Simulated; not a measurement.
## Single-point calculation of AlNH3

System: AlNH3, multiplicity 2, SMILES [NH2][AlH].
Method: UHF-CCSD(T), frozen core/def2-TZVPP.

The geometry is a randomly displaced structure. Figures and captions count atoms from 1; the log counts them from 0 in places.

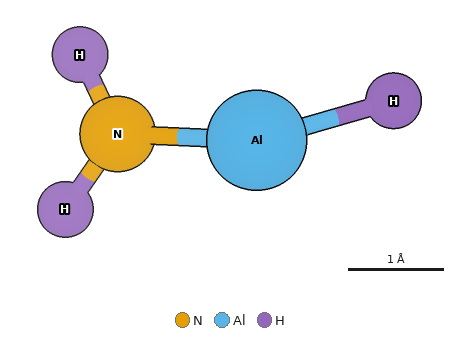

Fig. 1: The input geometry (ball-and-stick view, seen at a tilt). Sticks mark near contacts. Bond lengths as drawn: Al–H 1.58 Å, Al–N 1.78 Å and H–N 1.01 to 1.03 Å.

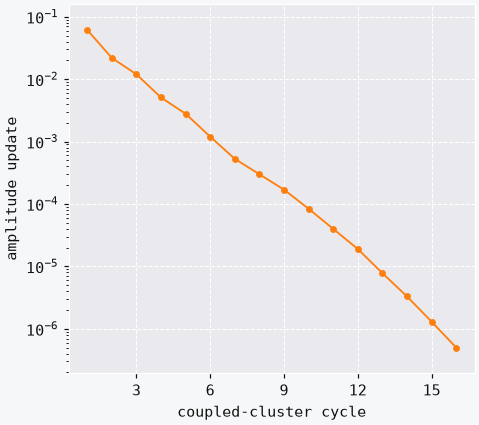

Fig. 2: Convergence of the coupled-cluster equations: amplitude update against the coupled-cluster cycle. The residual falls at every step.

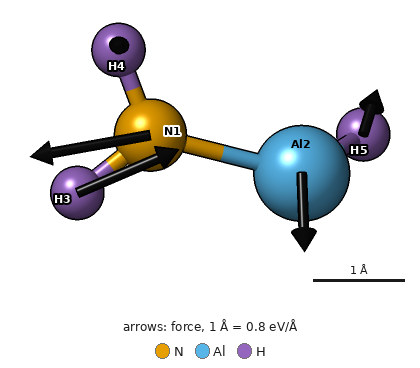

Fig. 3: Forces on the atoms as black arrows (ball-and-stick view, seen at a tilt; atoms are numbered from 1 in the order of the input). The largest act on N1 (1.08 eV/Å); H3 (0.99 eV/Å); Al2 (0.75 eV/Å); H5 (0.49 eV/Å). The geometry is not a stationary point of this energy.

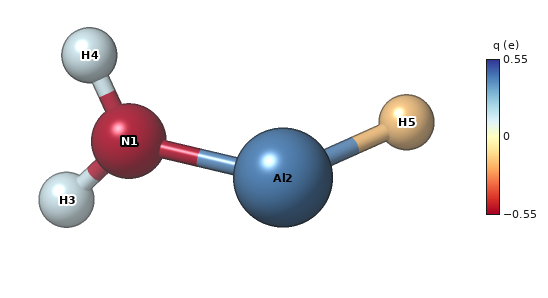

Fig. 4: Mulliken charges, as the colour of each atom (ball-and-stick view, seen on its broad side; atoms are numbered from 1 in the order of the input). By element: N −0.52, Al +0.40 and H −0.18 to +0.16 e.

The input and output of the run follow.

Input
```yaml
crystal:
  periodic: [false, false, false]
  atoms:
    - {symbol: N, position_ang: [-0.175000, -0.662500, 0.240800]}
    - {symbol: Al, position_ang: [0.486400, 0.988900, 0.312500]}
    - {symbol: H, position_ang: [0.345700, -1.549200, 0.303000]}
    - {symbol: H, position_ang: [-1.134400, -0.901700, 0.038000]}
    - {symbol: H, position_ang: [0.518900, 1.992200, -0.902300]}
basis:
  gaussian: {orbitals: def2-TZVPP}
magnetization: {spin_polarized: true, initial_magnetization: 1}
correlation: {method: ccsd_t}
scf: {omitted_lower_state_checks: [cluster_reference]}
output: {forces: true}
```

What the program printed
```
Functional definition: HF
  name "HF"
  cite "Fock, Z. Phys. 61, 126 (1930) doi:10.1007/BF01340294"
  parent pbe
  exchange = exact_x
  correlation = 0
these checks for a lower state are left out or cut short: cluster_reference
677 factors; integrals over basis functions are off by at most 1.4e-3 eV
mean field evaluation 1: about -8108.9189 eV, gradient 2.7e1 eV
mean field evaluation 2: about -8108.9202 eV, gradient 2.7e1 eV
mean field evaluation 4: about -8112.4246 eV, gradient 2.4e0 eV
mean field evaluation 8: about -8112.5516 eV, gradient 1.6e-1 eV
mean field -8112.55270830 eV, -298.1308131442 hartree, gradient 9.7e-6 eV, S^2 0.755878; 0 other end points of the search recorded, 0 dependent functions left out
6 core orbitals not correlated: weight in the atoms' cores, before any rotation towards them, 1.000 or more for the frozen orbitals, at most 0.000 for the correlated occupied ones
reference -8112.55270830 eV, -298.1308131442 hartree; 6, 5 occupied and 103, 104 virtual orbitals, 677 factors
second order -7.62214285 eV of doubles, -0.00000000 eV of singles
cycle   1  -7.88650189 eV  change   -2.6e-1 eV  update   6.2e-2
cycle   2  -8.10732209 eV  change   -2.2e-1 eV  update   2.2e-2
cycle   3  -8.15152474 eV  change   -4.4e-2 eV  update   1.2e-2
cycle   4  -8.14764261 eV  change    3.9e-3 eV  update   5.1e-3
cycle   5  -8.14850424 eV  change   -8.6e-4 eV  update   2.8e-3
cycle   6  -8.14888594 eV  change   -3.8e-4 eV  update   1.2e-3
cycle   7  -8.14889007 eV  change   -4.1e-6 eV  update   5.3e-4
cycle   8  -8.14901983 eV  change   -1.3e-4 eV  update   3.0e-4
cycle   9  -8.14899980 eV  change    2.0e-5 eV  update   1.7e-4
cycle  10  -8.14898137 eV  change    1.8e-5 eV  update   8.4e-5
cycle  11  -8.14901251 eV  change   -3.1e-5 eV  update   4.0e-5
cycle  12  -8.14899744 eV  change    1.5e-5 eV  update   1.9e-5
cycle  13  -8.14900260 eV  change   -5.2e-6 eV  update   7.8e-6
cycle  14  -8.14899914 eV  change    3.5e-6 eV  update   3.3e-6
cycle  15  -8.14899768 eV  change    1.5e-6 eV  update   1.3e-6
cycle  16  -8.14899808 eV  change   -3.9e-7 eV  update   5.0e-7
perturbative correction -0.28595461 eV, -0.0105086381 hartree
the calculation of the forces begins
Total energy: -8120.98766099 eV, -298.4407919381 hartree
Atom 0 at    -0.175000    -0.662500     0.240800 Å, force     0.094238    -1.064306    -0.173949 eV/Å
Atom 1 at     0.486400     0.988900     0.312500 Å, force     0.585672    -0.132309     0.453873 eV/Å
Atom 2 at     0.345700    -1.549200     0.303000 Å, force    -0.333561     0.902335     0.216989 eV/Å
Atom 3 at    -1.134400    -0.901700     0.038000 Å, force    -0.046905     0.064902    -0.184287 eV/Å
Atom 4 at     0.518900     1.992200    -0.902300 Å, force    -0.299444     0.229377    -0.312625 eV/Å
Dipole moment:    -0.152195    -0.221495    -0.008981 e Å
Checks for a lower state left out: cluster_reference
```

Results in brief

| quantity | value |
| --- | --- |
| outcome | converged |
| total energy | −8120.9877 eV |
| mean-field energy | −8112.5527 eV |
| CCSD correlation | −8.1490 eV |
| (T) correction | −0.2860 eV |
| T1 diagnostic | 0.015 |
| ⟨S²⟩ | 0.756 |
| SCF solution under orbital rotations | stable |
| largest force (length of the vector) | 1.083 eV/Å |
| dipole moment | 1.29 D |
| hardware | 4 CPU threads, shared host |
| wall time | 26 s (CPU time 91 s) |
| peak memory | 1.6 GiB |
